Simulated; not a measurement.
# NH₃ (triplet): correlated methods under varied settings at distance H1–H2 along a hydrogen transfer = 1.196 Å

What do other methods and options give for NH₃ (triplet) at this geometry, and how long do they take?

Program: an electronic-structure code, Gaussian basis. Level of theory: the settings change from run to run. These are calculated values, not measurements.

6 further runs of the same task are left out: 6 that didn't finish.

**1. What is computed**

The geometry derives from fragments relaxed apart (PBE0/def2-TZVP) and kept rigid, so it is no stationary point. A hydrogen atom is moved between rigid fragments.

4 atoms, charge 0, spin multiplicity 3.

Atoms are counted from 1 here; the program's logs count them from 0.

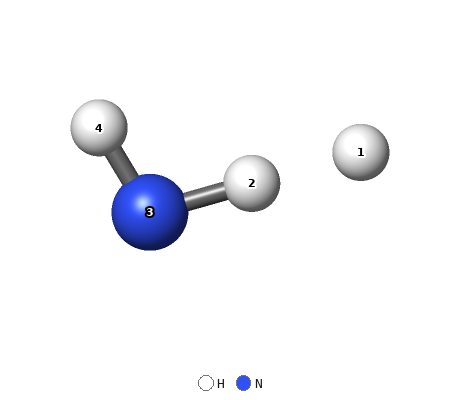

The geometry (hydrogen white, nitrogen blue); atoms are numbered from 1 in the order of the file.

Coordinates:

```csv
atom,x (Å),y (Å),z (Å)
H1,-2.12416,0.05943,0.00000
H2,-0.92816,0.05943,0.00000
N3,0.18684,0.05943,0.00000
H4,0.45592,-0.94479,0.00000
```

**2. CCSD on UHF/6-31G**

The input, in.yaml:

```yaml
crystal:
  periodic: [false, false, false]
  atoms:
    - {symbol: H, position_ang: [-2.124160, 0.059434, 0.000000]}
    - {symbol: H, position_ang: [-0.928160, 0.059434, 0.000000]}
    - {symbol: N, position_ang: [0.186840, 0.059434, 0.000000]}
    - {symbol: H, position_ang: [0.455922, -0.944792, 0.000000]}
basis:
  gaussian: {orbitals: 6-31G, point_charges: [{charge: -0.50, position_ang: [3.014, 0.874, 0.045]}]}
magnetization: {spin_polarized: true, initial_magnetization: 2}
correlation: {method: ccsd, electrons: outside_noble_gas}
scf: {lower_state_search: full}
output: {forces: true}
```

Launch:

```
> dft run in.yaml --threads 1 --pin off --events-out ev --progress --plain --max-ram 2393MiB
```

Standard output:

```text
Functional definition: HF
  name "HF"
  cite "Fock, Z. Phys. 61, 126 (1930) doi:10.1007/BF01340294"
  parent pbe
  exchange = exact_x
  correlation = 0
228 factors; integrals over basis functions are off by at most 4.5e-4 eV
mean field evaluation 1: about -1523.0988 eV, gradient 9.3e0 eV
mean field evaluation 2: about -1523.0990 eV, gradient 9.3e0 eV
mean field evaluation 4: about -1523.8814 eV, gradient 1.8e0 eV
mean field evaluation 8: about -1523.9457 eV, gradient 1.9e-1 eV
mean field evaluation 16: about -1523.9242 eV, gradient 7.4e-1 eV
mean field evaluation 32: about -1523.9327 eV, gradient 6.1e-1 eV
mean field evaluation 64: about -1521.8099 eV, gradient 1.1e-1 eV
mean field evaluation 96: about -1523.9453 eV, gradient 3.0e-1 eV
mean field evaluation 128: about -1521.8072 eV, gradient 2.3e-1 eV
mean field -1523.94758912 eV, -56.0040409313 hartree, gradient 7.6e-6 eV, S^2 2.045466; 6 other end points of the search recorded, 0 dependent functions left out
determinant -1523.94758912 eV, -56.0040409313 hartree, with singles and doubles -1526.86415513 eV, -56.1112227552 hartree
determinant -1521.80900916 eV, -55.9254495674 hartree, with singles and doubles -1524.68141375 eV, -56.0310084892 hartree
1 core orbitals not correlated: weight in the atoms' cores, before any rotation towards them, 1.000 or more for the frozen orbitals, at most 0.000 for the correlated occupied ones
reference -1523.94758912 eV, -56.0040409313 hartree; 5, 3 occupied and 9, 11 virtual orbitals, 228 factors
second order -2.41672694 eV of doubles, -0.00000000 eV of singles
cycle   1  -2.91655610 eV  change    9.9e-6 eV  update   1.2e-3
cycle   2  -2.91686087 eV  change   -3.0e-4 eV  update   8.5e-4
cycle   3  -2.91672752 eV  change    1.3e-4 eV  update   2.8e-4
cycle   4  -2.91678916 eV  change   -6.2e-5 eV  update   1.1e-4
cycle   5  -2.91694353 eV  change   -1.5e-4 eV  update   3.7e-5
cycle   6  -2.91699139 eV  change   -4.8e-5 eV  update   9.3e-6
cycle   7  -2.91700002 eV  change   -8.6e-6 eV  update   3.6e-6
cycle   8  -2.91699860 eV  change    1.4e-6 eV  update   1.6e-6
cycle   9  -2.91699734 eV  change    1.3e-6 eV  update   5.9e-7
the calculation of the forces begins
Total energy: -1526.86458646 eV, -56.1112386065 hartree
Atom 0 at    -2.124160     0.059434     0.000000 Å, force    -0.275241    -0.120488     0.000476 eV/Å
Atom 1 at    -0.928160     0.059434     0.000000 Å, force     0.031039     0.111906     0.002439 eV/Å
Atom 2 at     0.186840     0.059434     0.000000 Å, force    -0.143233     0.341666    -0.011854 eV/Å
Atom 3 at     0.455922    -0.944792     0.000000 Å, force     0.237615    -0.262472     0.005751 eV/Å
Dipole moment:    -0.021168    -0.366979     0.000825 e Å
```

It took 0.27 s on 1 thread of Arm Neoverse V2, shared host.

From the report: ⟨S²⟩ of the determinant 2.045 (pure triplet: 2.00); correlation -2.9170 eV; T1 0.018; largest double amplitude 0.06.

**3. NEVPT2(2,4)/cc-pVDZ**

The input, in.yaml:

```yaml
crystal:
  periodic: [false, false, false]
  atoms:
    - {symbol: H, position_ang: [-2.124160, 0.059434, 0.000000]}
    - {symbol: H, position_ang: [-0.928160, 0.059434, 0.000000]}
    - {symbol: N, position_ang: [0.186840, 0.059434, 0.000000]}
    - {symbol: H, position_ang: [0.455922, -0.944792, 0.000000]}
basis:
  gaussian: {orbitals: cc-pVDZ}
magnetization: {spin_polarized: false, initial_magnetization: 2}
correlation: {method: sc_nevpt2, electrons: all, active_space: {window: {electrons: 2, orbitals: 4}}}
```

Launched as before.

Standard output:

```text
Functional definition: HF
  name "HF"
  cite "Fock, Z. Phys. 61, 126 (1930) doi:10.1007/BF01340294"
  parent pbe
  exchange = exact_x
  correlation = 0
268 factors; integrals over basis functions are off by at most 1.4e-3 eV
mean field evaluation 1: about -1524.0220 eV, gradient 1.2e1 eV
mean field evaluation 2: about -1524.0220 eV, gradient 1.2e1 eV
mean field evaluation 4: about -1524.7552 eV, gradient 3.0e0 eV
mean field evaluation 8: about -1524.8498 eV, gradient 6.0e-2 eV
mean field -1524.84984371 eV, -56.0371981759 hartree, gradient 1.7e-6 eV, S^2 2.000000; 0 other end points of the search recorded, 0 dependent functions left out
reference -1524.84984371 eV, -56.0371981759 hartree; 6, 4 occupied and 23, 25 virtual orbitals, 268 factors
state -1524.88115763 eV, -56.0383489412 hartree
state -1524.88115763 eV, -56.0383489412 hartree; corrected -1529.26729119 eV, -56.1995363765 hartree
Total energy: -1529.26729119 eV, -56.1995363765 hartree
```

Run time: 0.24 s. Hardware: 1 thread of Arm Neoverse V2, shared host.

From the report: 8 determinants; active occupations 1.00, 1.00, 0.00, 0.00.

**4. BCCD(T)/6-31G**

in.yaml, as its differences from that of step 3:

```diff
@@ -8,4 +8,6 @@
 basis:
-  gaussian: {orbitals: cc-pVDZ}
+  gaussian: {orbitals: 6-31G}
 magnetization: {spin_polarized: false, initial_magnetization: 2}
-correlation: {method: sc_nevpt2, electrons: all, active_space: {window: {electrons: 2, orbitals: 4}}}
+hamiltonian: {xc: {name: B3LYP}}
+correlation: {method: bccd_t, electrons: all}
+accuracy: high
```

Launched as before.

Standard output:

```text
Functional definition: B3LYP
  name "B3LYP"
  cite "Stephens, Devlin, Chabalowski & Frisch, J. Phys. Chem. 98, 11623 (1994) doi:10.1021/j100096a001"
  cite "Becke, Phys. Rev. A 38, 3098 (1988) doi:10.1103/PhysRevA.38.3098"
  cite "Lee, Yang & Parr, Phys. Rev. B 37, 785 (1988) doi:10.1103/PhysRevB.37.785"
  cite "Vosko, Wilk & Nusair, Can. J. Phys. 58, 1200 (1980) doi:10.1139/p80-159"
  parameter a0 = 0.2
  parameter ax = 0.72
  parameter ac = 0.81
  exchange = (1 - a0 - ax)*slater_x + ax*b88_x + a0*exact_x
  correlation = (1 - ac)*vwn_rpa_c + ac*lyp_c
342 factors; integrals over basis functions are off by at most 1.1e-8 eV
mean field evaluation 1: about -1531.4665 eV, gradient 2.7e1 eV
mean field evaluation 2: about -1531.4603 eV, gradient 2.7e1 eV
mean field evaluation 4: about -1533.0354 eV, gradient 8.5e0 eV
mean field evaluation 8: about -1533.4052 eV, gradient 5.5e-2 eV
mean field evaluation 16: about -1533.4053 eV, gradient 3.9e-7 eV
mean field -1533.40526252 eV, -56.3516040181 hartree, gradient 9.3e-8 eV, S^2 2.000000; 0 other end points of the search recorded, 0 dependent functions left out
mean field evaluation 32: about -1524.1891 eV, gradient 2.7e-4 eV
reference -1523.67030199 eV, -55.9938508174 hartree; 6, 4 occupied and 9, 11 virtual orbitals, 342 factors
second order -2.74015323 eV of doubles, -0.29740774 eV of singles
cycle   1  -3.28719656 eV  change   -2.5e-1 eV  update   4.4e-2
cycle   2  -3.40046468 eV  change   -1.1e-1 eV  update   2.0e-2
cycle   3  -3.42750300 eV  change   -2.7e-2 eV  update   7.1e-3
cycle   4  -3.42885460 eV  change   -1.4e-3 eV  update   3.5e-3
cycle   5  -3.42910787 eV  change   -2.5e-4 eV  update   1.5e-3
cycle   6  -3.42941079 eV  change   -3.0e-4 eV  update   7.3e-4
cycle   7  -3.42924270 eV  change    1.7e-4 eV  update   3.3e-4
cycle   8  -3.42917505 eV  change    6.8e-5 eV  update   1.1e-4
cycle   9  -3.42911535 eV  change    6.0e-5 eV  update   4.0e-5
cycle  10  -3.42910112 eV  change    1.4e-5 eV  update   1.5e-5
cycle  11  -3.42909512 eV  change    6.0e-6 eV  update   6.5e-6
cycle  12  -3.42909420 eV  change    9.2e-7 eV  update   2.4e-6
cycle  13  -3.42909340 eV  change    8.0e-7 eV  update   9.7e-7
cycle  14  -3.42909297 eV  change    4.3e-7 eV  update   3.6e-7
cycle  15  -3.42909296 eV  change    1.3e-8 eV  update   1.4e-7
cycle  16  -3.42909295 eV  change    5.4e-9 eV  update   5.5e-8
cycle  17  -3.42909298 eV  change   -3.4e-8 eV  update   2.7e-8
cycle  18  -3.42909300 eV  change   -1.7e-8 eV  update   1.7e-8
cycle  19  -3.42909294 eV  change    6.1e-8 eV  update   5.7e-8
cycle  20  -3.42909293 eV  change    7.8e-9 eV  update   2.3e-8
cycle  21  -3.42909293 eV  change    5.3e-9 eV  update   1.0e-8
cycle  22  -3.42909293 eV  change   8.9e-11 eV  update   2.5e-9
cycle  23  -3.42909293 eV  change   4.3e-10 eV  update   1.1e-9
perturbative correction -0.03841940 eV, -0.0014118870 hartree
Total energy: -1527.13781432 eV, -56.1212795451 hartree
```

Run time: 0.99 s. Hardware: 1 thread of Arm Neoverse V2, shared host.

From the report: correlation -3.4675 eV; largest double amplitude 0.05.

**5. FCI/6-31G**

in.yaml, as its differences from that of step 4:

```diff
@@ -10,4 +10,4 @@
 magnetization: {spin_polarized: false, initial_magnetization: 2}
-hamiltonian: {xc: {name: B3LYP}}
-correlation: {method: bccd_t, electrons: all}
+correlation: {method: fci, electrons: valence}
 accuracy: high
+scf: {lower_state_search: off}
```

Same command.

Standard output:

```text
Functional definition: HF
  name "HF"
  cite "Fock, Z. Phys. 61, 126 (1930) doi:10.1007/BF01340294"
  parent pbe
  exchange = exact_x
  correlation = 0
these checks for a lower state are left out or cut short: stability, starts, cluster_reference, orbital_swaps, neighbouring_geometries, increment
342 factors; integrals over basis functions are off by at most 1.1e-8 eV
mean field evaluation 1: about -1523.1958 eV, gradient 1.2e1 eV
mean field evaluation 2: about -1523.1954 eV, gradient 1.2e1 eV
mean field evaluation 4: about -1523.8703 eV, gradient 3.0e0 eV
mean field evaluation 8: about -1523.9501 eV, gradient 3.1e-4 eV
mean field -1523.95012367 eV, -56.0041340744 hartree, gradient 5.9e-8 eV, S^2 2.000000; 0 other end points of the search recorded, 0 dependent functions left out
1 core orbitals not correlated: weight in the atoms' cores, before any rotation towards them, 1.000 or more for the frozen orbitals, at most 0.000 for the correlated occupied ones
reference -1523.95012367 eV, -56.0041340744 hartree; 5, 3 occupied and 9, 11 virtual orbitals, 342 factors
state -1527.12485988 eV, -56.1208034782 hartree
Total energy: -1527.12485988 eV, -56.1208034782 hartree
Checks for a lower state left out: stability, starts, cluster_reference, orbital_swaps, neighbouring_geometries, increment
```

It took 1.6 s on 1 thread of Arm Neoverse V2, shared host.

From the report: 493,680 determinants, symmetry A''.

**6. The runs in one table**

Where basis and cores are those of an earlier FCI/6-31G run (-1527.1249 eV), and the state is the same kind, the miss against it is given.

```csv
level,correlated,functions,energy (eV),from FCI (meV),time
CCSD on UHF/6-31G (beside a point charge),outside noble gas,15,-1526.8646,,0.27 s
"NEVPT2(2,4)/cc-pVDZ",all,29,-1529.2673,,0.24 s
BCCD(T)/6-31G (on B3LYP orbitals),all,15,-1527.1378,,0.99 s
FCI/6-31G,valence,15,-1527.1249,0.0,1.6 s
```

**7. Results**

| quantity | value |
| --- | --- |
| runs | 4 |
| quickest | NEVPT2(2,4)/cc-pVDZ, 0.24 s |
| slowest | FCI/6-31G, 1.6 s |

**Reading.** Total energies in different bases, with other cores or another treatment of relativity can't be set against each other. FCI/6-31G took 7 times as long as NEVPT2(2,4)/cc-pVDZ; the jobs differ in more than the method.
